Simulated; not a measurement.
Below: the site moment of Mn2P, space group P-62m.

Computed with an electronic-structure code: PBE; plane-wave spin-polarised DFT, collinear, PAW, self-consistent single point; PAW set soft_1. Settings: cutoff 420 eV, 6×6×10 k-mesh, Fermi-Dirac occupations, smearing width 0.05 eV, search for lower states off, initial order ferri ++-++-, supercell matrix ([1, 0, 0], [0, 1, 0], [0, 0, 1]), start orbitals atoms, PAW set soft 1, starting moments 3.5 3.5 -3.5 3.5 3.5 -3.5 0 0 0 μB. The run is spin-polarised, with a total moment of 3.46 μB a cell. Functional: PBE. The state is ferrimagnetic and need not be the lowest. Moments collapse or turn in other orders of this system. The cell is a database entry; whether it is the phase that this substance takes at low temperature was not checked, so the results belong to this structure alone. The program's own search for lower states was off in the run that this rests on.

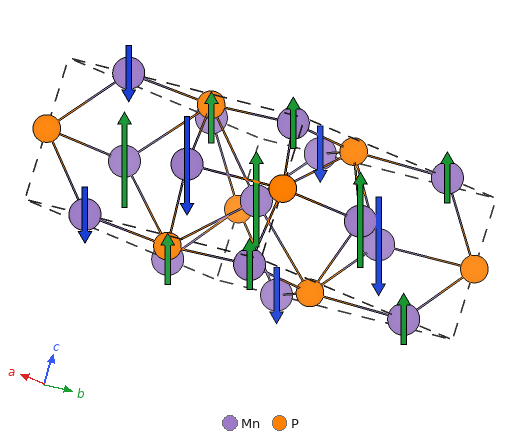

Site moment as arrows, the longest 2.89 μB. Up and down stand for the sign. Arrows give size and sign along the axis of quantisation, drawn up and down the page. Each arrow also spans its atom, so small moments look longer than they are. The two directions have two colours. Some periodic images of atoms are drawn too.

**Question.** Read off the main features.

The site moments add up to 3.35 μB, near the cell's 3.46 μB; the rest lies between the atoms. Of the site moment by atom, the largest in size is -2.89 μB, on Mn3.

Site moment by atom:

| atom | site moment (μB) |
| --- | --- |
| Mn1 | 2.75 |
| Mn2 | 2.75 |
| Mn3 | -2.89 |
| Mn4 | 1.01 |
| Mn5 | 1.01 |
| Mn6 | -1.21 |
| P7 | -0.02 |
| P8 | -0.03 |
| P9 | -0.03 |

Run time: 66 s on 4 threads of Arm Neoverse V2, shared host (SCF, PBE, spin-polarised, Mn2P, 9 atoms, k-mesh 6×6×10, cutoff 420 eV).

[Hosts, paths, dates, database ids (printed as entryN), source tags and the programs' standing remarks are cut or masked in the printed files.]

[Where a cell is said to come from a database of computed structures, the database is the Materials Project.]
